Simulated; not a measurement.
# NiO2: symmetry broken, then relaxed

This session takes NiO2 and sets out to disturb the structure and relax it again and break the symmetry and see whether a relaxation comes back.

Method: DFT PBE+D3(BJ), scalar-relativistic, plane waves, PAW.

3 further runs of the same task are left out: 1 that didn't finish, 2 set aside as unsound or not needed.

### 1 Starting point

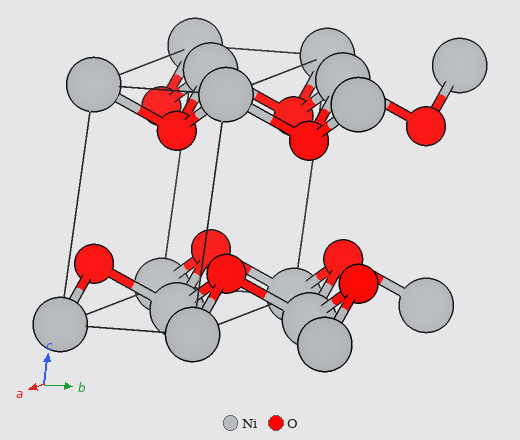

Start, viewed slightly off an axis; nickel light grey, oxygen red. 1×2×1 cells are drawn. Atoms on the faces are drawn again on the opposite ones. The cell drawn here is the conventional one.

Cell or atoms stand a little off a more symmetric structure (R-3m at a tolerance of 0.3 Å), so results at this geometry aren't those of that ideal crystal.

Coordinates:

```cif
data_structure
_symmetry_space_group_name_H-M 'C2/m'
_symmetry_Int_Tables_number 12
_cell_length_a 4.8733
_cell_length_b 2.8136
_cell_length_c 4.7610
_cell_angle_alpha 90.000
_cell_angle_beta 109.740
_cell_angle_gamma 90.000
_cell_volume 61.45
loop_
_atom_site_label
_atom_site_type_symbol
_atom_site_symmetry_multiplicity
_atom_site_Wyckoff_symbol
_atom_site_fract_x
_atom_site_fract_y
_atom_site_fract_z
_atom_site_occupancy
Ni1 Ni 2 a 0.00000 0.00000 0.00000 1
O1 O 4 i 0.73597 0.00000 0.21012 1
```

It is the result of an earlier relaxation at this level (volume 10.24 Å³/atom; gap on the mesh: 0.94 eV).

### 2 The reference: the undisturbed cell on the scan's mesh

Contents of input.yaml:

```yaml
crystal:
  lattice:
    - [2.4366534421, -1.4068195784, -0.0003836489]
    - [2.4366534421, 1.4068195784, -0.0003836489]
    - [-1.6073183404, 0.0, 4.481456585]
  atoms:
    - { symbol: Ni, position: [0.0, 0.0, 0.0] }
    - { symbol: O, position: [0.7359720422, 0.7359720422, 0.2101184456] }
    - { symbol: O, position: [0.2640279578, 0.2640279578, 0.7898815544] }
basis:
  ecutwfc: 420
kpoints:
  mp_grid: { grid: [10, 10, 6] }
hamiltonian:
  xc: pbe
  dispersion: d3bj
scf:
  occupations: { method: gaussian, width: 0.05 }
output:
  forces: true
  stress: true
  eigenvalues: true
```

Command:

```sh
dft run input.yaml --threads 1 --pin off --max-ram 2560MiB --backend cpu --events-out ev --progress --plain --runs-dir out
```

The log of the run (excerpt; [...] marks lines left out):

```text
Warning: RAYON_NUM_THREADS=1 ignored (pool sized by the plan → 1); use --threads N
[...]
Pseudopotentials: kind: paw
Pseudopotential: Ni, paw, valence charge 18, recommended cutoff 420 eV (normal), Ni.paw
Pseudopotential: O, paw, valence charge 6, recommended cutoff 420 eV (normal), O.paw
Functional definition: PBE
[...]
Crystal: 3 atoms, lattice volume = 30.723 Å³
Basis set: ecut = 420 eV, 609 PW (Γ), exchange–correlation on 40×40×64 points (8 copies of the dense FFT grid, shifted against one another)
Bands: 19, of which v1, the nominal top of the filled ones, is band 15 counted from 1 (14 counted from 0)
Symmetry: 4 space group operations
Space group: C2/m (ITA 12), of the structure as read, at distance tolerance 3.1e-5 Å
[...]
SCF converged after 7 iterations
Free energy (F): -6972.208217 eV
[...]
E sigma→0 (E₀):  -6972.208217 eV
Fermi energy:    8.065997 eV
[...]
--- Forces (eV/Å), atoms counted from 1 ---
  atom   1  Ni     0.00000000     0.00000000     0.00000000
  atom   2  O      0.00236767     0.00000000    -0.00056889
  atom   3  O     -0.00236767    -0.00000000     0.00056889
[...]
--- Stress (GPa, compression-positive) ---
       -0.038605      -0.000000       0.001370
       -0.000000      -0.011139       0.000000
        0.001368       0.000000      -0.036725
  P = ⅓ Tr σ = -0.0288 GPa (-0.288 kbar)
--- Band table (eV; the first three rows and the last of 172) ---
  k-point 0: bands = ["-96.5869", "-57.0223", "-57.0221", "-56.7376", "-11.9825", "-9.4852", "1.7953", "2.1484", "2.1494", "5.5018", "5.5019", "6.5421", "6.5438", "7.0074", "7.2315", "9.8211", "9.8222", "15.3628", "18.6579"]
[...]
```

It took 4.4 s on 1 thread of Arm Neoverse V2, shared host; peak memory 0.35 GiB.

Reference values: F = -6972.2082 eV; pressure -0.03 GPa; largest force 0.002 eV/Å; gap on the mesh 0.93 eV.

### 3 Changed: xc_grid 3, mp_grid.grid [12, 12, 8]

input.yaml, as its differences from that of step 2:

```diff
@@ -11,4 +11,5 @@
   ecutwfc: 420
+  xc_grid: 3
 kpoints:
-  mp_grid: { grid: [10, 10, 6] }
+  mp_grid: { grid: [12, 12, 8] }
 hamiltonian:
@@ -20,3 +21,3 @@
   forces: true
+  eigenvalues: true
   stress: true
-  eigenvalues: true
```

Command:

```sh
dft run input.yaml --threads 1 --pin off --max-ram 2560MiB --backend cpu --events-out ev --progress --plain --runs-dir out
```

The log of the run (excerpt; [...] marks lines left out):

```text
Warning: RAYON_NUM_THREADS=1 ignored (pool sized by the plan → 1); use --threads N
[...]
[... 4 set-up lines as earlier in the session ...]
[...]
Crystal: 3 atoms, lattice volume = 30.723 Å³
[...]
  atom   3  O     -0.00226189    -0.00000000     0.00048156
[...]
--- Stress (GPa, compression-positive) ---
       -0.041388      -0.000000       0.001724
       -0.000000      -0.012856       0.000000
        0.001724       0.000000      -0.036822
  P = ⅓ Tr σ = -0.0304 GPa (-0.304 kbar)
--- Band table (eV; the first three rows and the last of 320) ---
  k-point 0: bands = ["-96.5869", "-57.0223", "-57.0222", "-56.7376", "-11.9825", "-9.4852", "1.7953", "2.1484", "2.1494", "5.5018", "5.5019", "6.5421", "6.5438", "7.0074", "7.2315", "9.8211", "9.8222", "15.3627", "18.6579"]
[...]
```

Run time: 8.9 s. Hardware: 1 thread of Arm Neoverse V2, shared host; peak memory 0.43 GiB.

| run | ending | energy change | pressure (GPa) | gap (eV) | force (eV/Å) | cycles | time |
| --- | --- | --- | --- | --- | --- | --- | --- |
| step 2 | converged | 0 | 0.0 | 0.93 | 0.00 | 7 | 4.4 s |
| variant | converged | 0.0 meV/atom | 0.0 | 0.94 | 0.00 | 7 | 8.9 s |

Changing the numerical grids and k-point mesh leaves the energy as it was (0.0 meV/atom). Cost: 8.9 s against 4.4 s.

### 4 Breaking the symmetry

All atoms moved at random, sigma 0.05 Å a component. Displacements in the unstrained cell, with the mean shift removed:

| atom | ux (Å) | uy (Å) | uz (Å) |
| --- | --- | --- | --- |
| Ni1 | -0.030 | -0.010 | 0.026 |
| O2 | 0.016 | 0.027 | 0.039 |
| O3 | 0.014 | -0.018 | -0.064 |

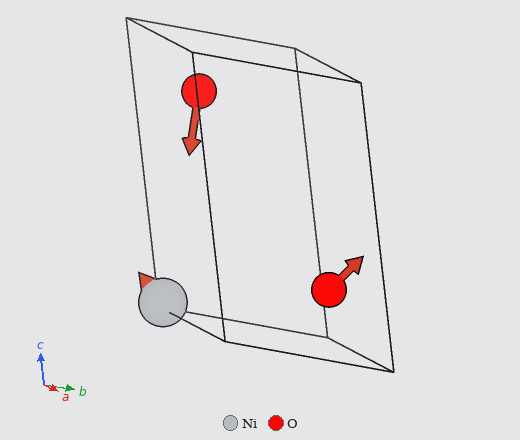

The displacements as arrows, enlarged. Each atom of the cell is drawn once.

### 5 Single point of the disturbed structure

input.yaml, as its differences from that of step 2:

```diff
@@ -6,5 +6,5 @@
   atoms:
-    - { symbol: Ni, position: [0.0, 0.0, 0.0] }
-    - { symbol: O, position: [0.7359720422, 0.7359720422, 0.2101184456] }
-    - { symbol: O, position: [0.2640279578, 0.2640279578, 0.7898815544] }
+    - { symbol: Ni, position: [-0.0008745138, -0.007692773, 0.0057179812] }
+    - { symbol: O, position: [0.7324303067, 0.7518970847, 0.2187293275] }
+    - { symbol: O, position: [0.268444207, 0.2557956883, 0.7755526913] }
 basis:
```

Command:

```sh
dft run input.yaml --threads 1 --pin off --max-ram 2560MiB --backend cpu --events-out ev --progress --plain --runs-dir out
```

The log of the run (excerpt; [...] marks lines left out):

```text
Warning: RAYON_NUM_THREADS=1 ignored (pool sized by the plan → 1); use --threads N
[...]
[... 4 set-up lines as earlier in the session ...]
[...]
Crystal: 3 atoms, lattice volume = 30.723 Å³
[...]
  atom   3  O     -0.39079406     0.10404925     1.41016366
[...]
--- Stress (GPa, compression-positive) ---
       -4.090040      -0.877923      -0.595345
       -0.877923      -4.962979      -2.569834
       -0.595345      -2.569839      -8.309007
  P = ⅓ Tr σ = -5.7873 GPa (-57.873 kbar)
--- Band table (eV; the first three rows and the last of 304) ---
  k-point 0: bands = ["-96.5407", "-56.9685", "-56.9237", "-56.7477", "-11.7298", "-9.4912", "1.7939", "2.4492", "2.5429", "5.4805", "5.5188", "6.6588", "6.7301", "6.9817", "7.1987", "9.5645", "9.6945", "15.1489", "18.5727"]
[...]
```

It took 14 s on 1 thread of Arm Neoverse V2, shared host; peak memory 0.44 GiB.

(Part 1 of 3 ends here.)
